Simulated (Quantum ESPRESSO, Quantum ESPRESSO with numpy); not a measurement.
# CsBr: electron mobility against temperature, fitted and tested on a withheld row

The database entry behind the starting cell differs from later determinations by our own check (0.1 to 0.3 % short, probably kX units), so it need not match the best structure at ambient conditions.

System: CsBr, 1 Cs and 1 Br in the cell, space group Pm-3m. Cell as run: a = 4.286, b = 4.286, c = 4.286 Å, angles 90.0, 90.0, 90.0°, 2 atoms. From the study “CsBr: polar coupling, polarons and model mobilities”.

Method: DFT LDA, scalar-relativistic, plane waves, PseudoDojo norm-conserving pseudopotentials (Quantum ESPRESSO 7.5). Settings shared by all rows: cutoff 48 Ry, fixed occupations. The continuum model cannot tell whether a carrier traps itself on a few atoms, as holes do in many halides and oxides. These are closed-form models on parabolic, isotropic bands, good for trends. They leave out intervalley, optical deformation and piezoelectric scattering, so where polar coupling is weak the mobilities can be several times too high, for holes up to ten times. Semilocal functionals usually give gaps that are too small, and light masses that are too light along with them. Spin–orbit coupling is left out, which can shift and split bands of the heavier elements.

Polar modes alone.

Results; the value marked ? is withheld:

```csv
temperature (K),electron mobility (cm²/Vs)
100,42.6
150,32.1
200,28.0
300,24.1
400,21.9
500,20.4
700,?
```

**Question.** What electron mobility should the row at temperature = 700 K hold? Fit a suitable law to the other rows.

**Law.** Phonon-limited mobilities often follow a power of the temperature over a limited range, a straight line of ln μ against ln T. Only rows from 200 K up are used. In symbols, ln μ = c0 + c1 ln T, with electron mobility in cm²/Vs.

**Fit.** Least squares on 4 rows: the means are 5.80205 for ln T and 3.1541 for ln μ; the sums about the means are Sxx = 0.469506 and Sxy = -0.162465. So c1 = Sxy/Sxx = -0.34603 and c0 = 3.1541 − c1 × 5.80205 = 5.1618.

| temperature (K) | ln T | ln μ | computed | fit | computed − fit |
| --- | --- | --- | --- | --- | --- |
| 200 | 5.2983 | 3.3322 | 28.0 | 27.89 | 0.11 |
| 300 | 5.7038 | 3.1822 | 24.1 | 24.24 | -0.14 |
| 400 | 5.9915 | 3.0865 | 21.9 | 21.95 | -0.05 |
| 500 | 6.2146 | 3.0155 | 20.4 | 20.32 | 0.08 |

The exponent is c1 = -0.346, so μ goes as T^-0.35 over this range.

**Prediction.** At temperature = 700 K, ln T = 6.5511, the fit gives ln μ = 2.8949, so the law predicts 18.08 cm²/Vs. The computed value is 18.2 cm²/Vs, 0.12 above the prediction (0.7 % of it). The row lies beyond the fitted rows, so this is an extrapolation.

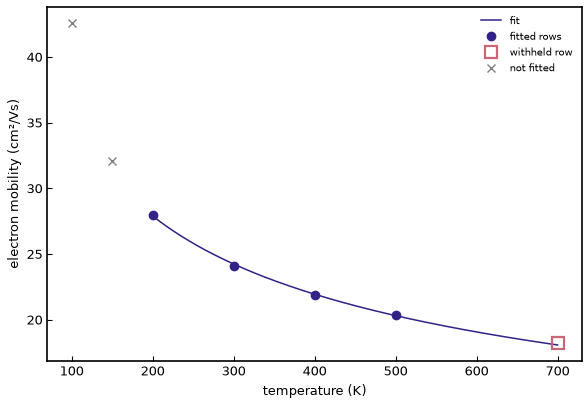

The rows, the fitted law and the withheld row.

Measured cost of this study's runs, whether or not they are used above (LDA, CsBr, 2 atoms, cutoff 48 Ry), on shared hosts:

| program | run | k-mesh | dense mesh | hardware | runs | wall time |
| --- | --- | --- | --- | --- | --- | --- |
| Quantum ESPRESSO's pw.x | SCF | 4×4×4 | – | 4 MPI ranks of Intel Xeon Platinum 8259CL at 2.50GHz (Skylake/Cascade Lake) | 7 | 5.2 to 8.7 s each |
| Quantum ESPRESSO's pw.x | SCF | 6×6×6 | – | 4 MPI ranks of Intel Xeon Platinum 8259CL at 2.50GHz (Skylake/Cascade Lake) | 1 | 8.7 s |
| Quantum ESPRESSO's pw.x | states at fixed density | 16×16×16 | 16×16×16 | 4 MPI ranks of Intel Xeon Platinum 8259CL at 2.50GHz (Skylake/Cascade Lake) | 1 | 59 s |
| Quantum ESPRESSO's pw.x | bands at fixed density | – | – | 4 MPI ranks of Intel Xeon Platinum 8259CL at 2.50GHz (Skylake/Cascade Lake) | 7 | 3 to 73 s each |
| Quantum ESPRESSO's ph.x | phonons by linear response | 6×6×6 | – | 4 MPI ranks of Intel Xeon Platinum 8259CL at 2.50GHz (Skylake/Cascade Lake) | 1 | 83 s |
| Quantum ESPRESSO's dynmat.x | zone-centre modes, IR and Raman | 6×6×6 | – | 1 thread of Intel Xeon Platinum 8259CL at 2.50GHz (Skylake/Cascade Lake) | 2 | 0.64 to 0.67 s each |

Each time is that of one step. Some steps read the files of earlier runs, which need not all be listed here.

[Launcher and loader lines and one remark on files are left out of these logs.]

[Logs are printed without paths, hosts, clocks, repeated set-up lines and the standing remarks that a program may print on its own settings, such as how far it seeks lower states.]

[Hosts, paths, dates, database ids (printed as entryN), source tags and the programs' standing remarks are cut or masked in the printed files.]
